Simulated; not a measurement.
## Molecular dynamics of C3H11NO3Ti (part 1 of 2)

- system: C3H11NO3Ti
- method: RKS BLYP/6-31G*

The geometry comes from this level: PBE0-D4/def2-TZVP. Figures and captions count atoms from 1; the log counts them from 0 in places.

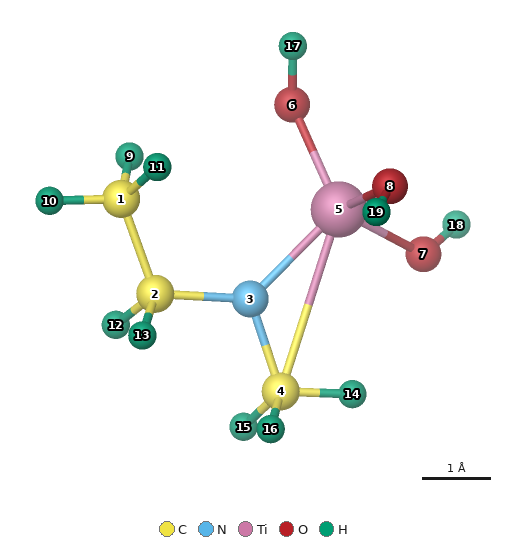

*The starting structure (ball-and-stick view, seen at a tilt; atoms are numbered from 1 in the order of the input). Sticks mark near contacts.*

Key numbers

| quantity | value |
| --- | --- |
| outcome | finished |
| mean temperature over the second half | 408 K |
| trajectory | 50 steps, 25 fs |
| ensemble | nvt_nose_hoover |
| temperature in the input | 700 K |
| time step | 0.5 fs |
| potential energy (last step) | −34036.3831 eV |
| SCF solution under orbital rotations (last step) | stable |
| largest force (length of the vector) (last step) | 3.878 eV/Å |
| dipole moment (last step) | 1.37 D |
| hardware | 4 CPU threads, shared host |
| wall time | 2.2 min (CPU time 8.3 min) |
| peak memory | 0.86 GiB |

Notes

So short a trajectory is not equilibrated. The mean temperature stays far from the 700 K of the thermostat over the second half: the run isn't equilibrated.

Input file
```yaml
crystal:
  periodic: [false, false, false]
  atoms:
    - {symbol: C, position_ang: [-2.157958, 0.435512, 0.114371]}
    - {symbol: C, position_ang: [-1.317793, -0.452603, -0.777959]}
    - {symbol: N, position_ang: [0.098656, -0.403131, -0.500694]}
    - {symbol: C, position_ang: [0.844511, -1.339755, -1.313603]}
    - {symbol: Ti, position_ang: [1.105458, 0.605293, 0.725831]}
    - {symbol: O, position_ang: [0.347270, 2.204804, 1.085802]}
    - {symbol: O, position_ang: [2.771885, 0.798717, 0.032643]}
    - {symbol: O, position_ang: [1.198847, -0.314711, 2.290146]}
    - {symbol: H, position_ang: [-1.883672, 1.485017, 0.001934]}
    - {symbol: H, position_ang: [-3.213946, 0.323768, -0.139875]}
    - {symbol: H, position_ang: [-2.036602, 0.164989, 1.167338]}
    - {symbol: H, position_ang: [-1.491510, -0.181029, -1.831267]}
    - {symbol: H, position_ang: [-1.658945, -1.495530, -0.677635]}
    - {symbol: H, position_ang: [1.914153, -1.280699, -1.101460]}
    - {symbol: H, position_ang: [0.709114, -1.130568, -2.383922]}
    - {symbol: H, position_ang: [0.515448, -2.372646, -1.131436]}
    - {symbol: H, position_ang: [0.042075, 2.553881, 1.923650]}
    - {symbol: H, position_ang: [3.359183, 1.554323, 0.056509]}
    - {symbol: H, position_ang: [0.811828, -1.160133, 2.516126]}
basis:
  gaussian: {orbitals: "6-31G*"}
hamiltonian: {xc: {name: BLYP}}
md: {timestep: 0.5 fs, n_steps: 50, ensemble: nvt_nose_hoover, temperature: 700, initial_velocities: maxwell_boltzmann, seed: 21}
```

Run as:
```bash
dft run in.yaml --threads 4 --pin off --events-out ev --progress --plain --max-ram 66560MiB --backend cpu
```

The program's output
```
Functional definition: BLYP
  name "BLYP"
  cite "Becke, Phys. Rev. A 38, 3098 (1988) doi:10.1103/PhysRevA.38.3098"
  cite "Lee, Yang & Parr, Phys. Rev. B 37, 785 (1988) doi:10.1103/PhysRevB.37.785"
  parameter beta = 0.0042
  parameter a = 0.04918
  parameter b = 0.132
  parameter c = 0.2533
  parameter d = 0.349
  exchange = b88_x(beta = beta)
  correlation = lyp_c(a = a, b = b, c = c, d = d)
1988 factors; their error is unknown
mean field evaluation 1: about -34003.3742 eV, gradient 1.3e2 eV
mean field evaluation 2: about -33456.8734 eV, gradient 5.2e2 eV
mean field evaluation 4: about -33993.7178 eV, gradient 1.7e2 eV
mean field evaluation 8: about -34037.3307 eV, gradient 4.8e0 eV
mean field evaluation 16: about -34037.2630 eV, gradient 1.4e-1 eV
mean field -34037.26301939 eV, -1250.8463446771 hartree, gradient 2.6e-5 eV, S^2 0.000000; 0 other end points of the search recorded, 0 dependent functions left out
the calculation of the forces begins
reference -34037.26352614 eV, -1250.8463632999 hartree; 41, 41 occupied and 122, 122 virtual orbitals, 1988 factors
md step     0: t =     0.00 fs  T =   700.0 K  F+E_penalty+E_count = -34037.26301939 eV  E_kin = 1.538194 eV  conserved = -34035.72482540 eV  (37 SCF iters)
these checks for a lower state are left out or cut short: starts, cluster_reference, orbital_swaps, neighbouring_geometries, increment
1988 factors; their error is unknown
mean field evaluation 32: about -34037.2310 eV, gradient 8.9e-6 eV
mean field -34037.23098216 eV, -1250.8451673306 hartree, gradient 8.9e-6 eV, S^2 0.000000; 0 other end points of the search recorded, 0 dependent functions left out
the calculation of the forces begins
reference -34037.23148874 eV, -1250.8451859470 hartree; 41, 41 occupied and 122, 122 virtual orbitals, 1988 factors
md step     1: t =     0.50 fs  T =   685.9 K  F+E_penalty+E_count = -34037.23098216 eV  E_kin = 1.507278 eV  conserved = -34035.72370447 eV  (36 SCF iters)
[... from here on the SCF iterations and repeated set-up lines of each step are left out, up to the last step ...]
md step     2: t =     1.00 fs  T =   647.3 K  F+E_penalty+E_count = -34037.14374523 eV  E_kin = 1.422316 eV  conserved = -34035.72143131 eV  (37 SCF iters)
md step     3: t =     1.50 fs  T =   598.9 K  F+E_penalty+E_count = -34037.03526470 eV  E_kin = 1.316006 eV  conserved = -34035.71926821 eV  (37 SCF iters)
md step     4: t =     2.00 fs  T =   555.2 K  F+E_penalty+E_count = -34036.93827481 eV  E_kin = 1.220089 eV  conserved = -34035.71821090 eV  (37 SCF iters)
md step     5: t =     2.50 fs  T =   523.8 K  F+E_penalty+E_count = -34036.86933771 eV  E_kin = 1.151032 eV  conserved = -34035.71835681 eV  (37 SCF iters)
md step     6: t =     3.00 fs  T =   504.2 K  F+E_penalty+E_count = -34036.82685959 eV  E_kin = 1.107852 eV  conserved = -34035.71909839 eV  (38 SCF iters)
md step     7: t =     3.50 fs  T =   491.5 K  F+E_penalty+E_count = -34036.79961175 eV  E_kin = 1.079958 eV  conserved = -34035.71979834 eV  (37 SCF iters)
md step     8: t =     4.00 fs  T =   480.7 K  F+E_penalty+E_count = -34036.77624869 eV  E_kin = 1.056257 eV  conserved = -34035.72020457 eV  (37 SCF iters)
md step     9: t =     4.50 fs  T =   468.5 K  F+E_penalty+E_count = -34036.74955594 eV  E_kin = 1.029458 eV  conserved = -34035.72039377 eV  (38 SCF iters)
md step    10: t =     5.00 fs  T =   453.1 K  F+E_penalty+E_count = -34036.71581890 eV  E_kin = 0.995695 eV  conserved = -34035.72051681 eV  (38 SCF iters)
md step    11: t =     5.50 fs  T =   433.6 K  F+E_penalty+E_count = -34036.67294627 eV  E_kin = 0.952867 eV  conserved = -34035.72058324 eV  (37 SCF iters)
md step    12: t =     6.00 fs  T =   409.9 K  F+E_penalty+E_count = -34036.62048989 eV  E_kin = 0.900700 eV  conserved = -34035.72041665 eV  (36 SCF iters)
md step    13: t =     6.50 fs  T =   383.7 K  F+E_penalty+E_count = -34036.56215566 eV  E_kin = 0.843091 eV  conserved = -34035.71982540 eV  (38 SCF iters)
md step    14: t =     7.00 fs  T =   359.6 K  F+E_penalty+E_count = -34036.50821062 eV  E_kin = 0.790213 eV  conserved = -34035.71890283 eV  (38 SCF iters)
md step    15: t =     7.50 fs  T =   344.3 K  F+E_penalty+E_count = -34036.47359082 eV  E_kin = 0.756519 eV  conserved = -34035.71813204 eV  (38 SCF iters)
md step    16: t =     8.00 fs  T =   343.0 K  F+E_penalty+E_count = -34036.47055822 eV  E_kin = 0.753749 eV  conserved = -34035.71803960 eV  (38 SCF iters)
md step    17: t =     8.50 fs  T =   356.6 K  F+E_penalty+E_count = -34036.50098940 eV  E_kin = 0.783705 eV  conserved = -34035.71870866 eV  (38 SCF iters)
md step    18: t =     9.00 fs  T =   380.9 K  F+E_penalty+E_count = -34036.55514135 eV  E_kin = 0.837074 eV  conserved = -34035.71971562 eV  (38 SCF iters)
md step    19: t =     9.50 fs  T =   409.2 K  F+E_penalty+E_count = -34036.61780401 eV  E_kin = 0.899181 eV  conserved = -34035.72053138 eV  (28 SCF iters)
md step    20: t =    10.00 fs  T =   435.7 K  F+E_penalty+E_count = -34036.67608127 eV  E_kin = 0.957318 eV  conserved = -34035.72096834 eV  (38 SCF iters)
md step    21: t =    10.50 fs  T =   456.7 K  F+E_penalty+E_count = -34036.72231194 eV  E_kin = 1.003598 eV  conserved = -34035.72125165 eV  (38 SCF iters)
md step    22: t =    11.00 fs  T =   469.9 K  F+E_penalty+E_count = -34036.75122249 eV  E_kin = 1.032534 eV  conserved = -34035.72158881 eV  (38 SCF iters)
md step    23: t =    11.50 fs  T =   472.8 K  F+E_penalty+E_count = -34036.75733504 eV  E_kin = 1.038857 eV  conserved = -34035.72176514 eV  (37 SCF iters)
md step    24: t =    12.00 fs  T =   464.4 K  F+E_penalty+E_count = -34036.73805587 eV  E_kin = 1.020374 eV  conserved = -34035.72137056 eV  (38 SCF iters)
md step    25: t =    12.50 fs  T =   447.4 K  F+E_penalty+E_count = -34036.69934376 eV  E_kin = 0.983091 eV  conserved = -34035.72034924 eV  (38 SCF iters)
md step    26: t =    13.00 fs  T =   428.6 K  F+E_penalty+E_count = -34036.65637377 eV  E_kin = 0.941715 eV  conserved = -34035.71916441 eV  (38 SCF iters)
md step    27: t =    13.50 fs  T =   415.6 K  F+E_penalty+E_count = -34036.62674807 eV  E_kin = 0.913210 eV  conserved = -34035.71845676 eV  (38 SCF iters)
md step    28: t =    14.00 fs  T =   413.1 K  F+E_penalty+E_count = -34036.62104196 eV  E_kin = 0.907803 eV  conserved = -34035.71858107 eV  (38 SCF iters)
md step    29: t =    14.50 fs  T =   420.5 K  F+E_penalty+E_count = -34036.63749854 eV  E_kin = 0.923908 eV  conserved = -34035.71937817 eV  (38 SCF iters)
md step    30: t =    15.00 fs  T =   432.4 K  F+E_penalty+E_count = -34036.66428002 eV  E_kin = 0.950226 eV  conserved = -34035.72031577 eV  (38 SCF iters)
md step    31: t =    15.50 fs  T =   442.9 K  F+E_penalty+E_count = -34036.68732384 eV  E_kin = 0.973237 eV  conserved = -34035.72085434 eV  (38 SCF iters)
md step    32: t =    16.00 fs  T =   448.2 K  F+E_penalty+E_count = -34036.69833495 eV  E_kin = 0.984816 eV  conserved = -34035.72082054 eV  (38 SCF iters)
md step    33: t =    16.50 fs  T =   448.1 K  F+E_penalty+E_count = -34036.69735249 eV  E_kin = 0.984665 eV  conserved = -34035.72054367 eV  (38 SCF iters)
md step    34: t =    17.00 fs  T =   444.1 K  F+E_penalty+E_count = -34036.68806897 eV  E_kin = 0.975959 eV  conserved = -34035.72053605 eV  (28 SCF iters)
md step    35: t =    17.50 fs  T =   436.4 K  F+E_penalty+E_count = -34036.67072328 eV  E_kin = 0.958854 eV  conserved = -34035.72087652 eV  (38 SCF iters)
md step    36: t =    18.00 fs  T =   423.1 K  F+E_penalty+E_count = -34036.64116762 eV  E_kin = 0.929750 eV  conserved = -34035.72101009 eV  (38 SCF iters)
md step    37: t =    18.50 fs  T =   404.3 K  F+E_penalty+E_count = -34036.59865008 eV  E_kin = 0.888478 eV  conserved = -34035.72034659 eV  (38 SCF iters)
md step    38: t =    19.00 fs  T =   384.8 K  F+E_penalty+E_count = -34036.55384241 eV  E_kin = 0.845562 eV  conserved = -34035.71902920 eV  (38 SCF iters)
md step    39: t =    19.50 fs  T =   373.0 K  F+E_penalty+E_count = -34036.52639415 eV  E_kin = 0.819741 eV  conserved = -34035.71797168 eV  (38 SCF iters)
md step    40: t =    20.00 fs  T =   375.7 K  F+E_penalty+E_count = -34036.53166300 eV  E_kin = 0.825526 eV  conserved = -34035.71803848 eV  (38 SCF iters)
md step    41: t =    20.50 fs  T =   392.1 K  F+E_penalty+E_count = -34036.56827625 eV  E_kin = 0.861568 eV  conserved = -34035.71922871 eV  (38 SCF iters)
md step    42: t =    21.00 fs  T =   414.3 K  F+E_penalty+E_count = -34036.61802049 eV  E_kin = 0.910444 eV  conserved = -34035.72076542 eV  (38 SCF iters)
md step    43: t =    21.50 fs  T =   431.9 K  F+E_penalty+E_count = -34036.65706521 eV  E_kin = 0.949132 eV  conserved = -34035.72184444 eV  (38 SCF iters)
md step    44: t =    22.00 fs  T =   437.2 K  F+E_penalty+E_count = -34036.66810342 eV  E_kin = 0.960640 eV  conserved = -34035.72213575 eV  (38 SCF iters)
md step    45: t =    22.50 fs  T =   427.6 K  F+E_penalty+E_count = -34036.64585742 eV  E_kin = 0.939564 eV  conserved = -34035.72174069 eV  (38 SCF iters)
md step    46: t =    23.00 fs  T =   405.6 K  F+E_penalty+E_count = -34036.59600371 eV  E_kin = 0.891277 eV  conserved = -34035.72093941 eV  (38 SCF iters)
md step    47: t =    23.50 fs  T =   376.8 K  F+E_penalty+E_count = -34036.53100433 eV  E_kin = 0.827934 eV  conserved = -34035.72002127 eV  (38 SCF iters)
md step    48: t =    24.00 fs  T =   347.7 K  F+E_penalty+E_count = -34036.46553835 eV  E_kin = 0.763978 eV  conserved = -34035.71921329 eV  (38 SCF iters)
md step    49: t =    24.50 fs  T =   324.3 K  F+E_penalty+E_count = -34036.41283582 eV  E_kin = 0.712522 eV  conserved = -34035.71863733 eV  (28 SCF iters)
these checks for a lower state are left out or cut short: starts, cluster_reference, orbital_swaps, neighbouring_geometries, increment
1988 factors; their error is unknown
mean field -34036.38258806 eV, -1250.8139894224 hartree, gradient 1.4e-5 eV, S^2 0.000000; 0 other end points of the search recorded, 0 dependent functions left out
the calculation of the forces begins
reference -34036.38310131 eV, -1250.8140082839 hartree; 41, 41 occupied and 122, 122 virtual orbitals, 1988 factors
1988 factors; their error is unknown
mean field evaluation 416: about -33999.0351 eV, gradient 1.5e2 eV
mean field -34036.38258806 eV, -1250.8139894224 hartree, gradient 4.1e-5 eV, S^2 0.000000; 1 other end points of the search recorded, 0 dependent functions left out
the calculation of the forces begins
reference -34036.38310131 eV, -1250.8140082839 hartree; 41, 41 occupied and 122, 122 virtual orbitals, 1988 factors
md step    50: t =    25.00 fs  T =   310.9 K  F+E_penalty+E_count = -34036.38258806 eV  E_kin = 0.683248 eV  conserved = -34035.71831761 eV  (28 SCF iters)
```

Hardware: 4 threads of AMD EPYC 7R13. The machine was shared, and the program was a development build.
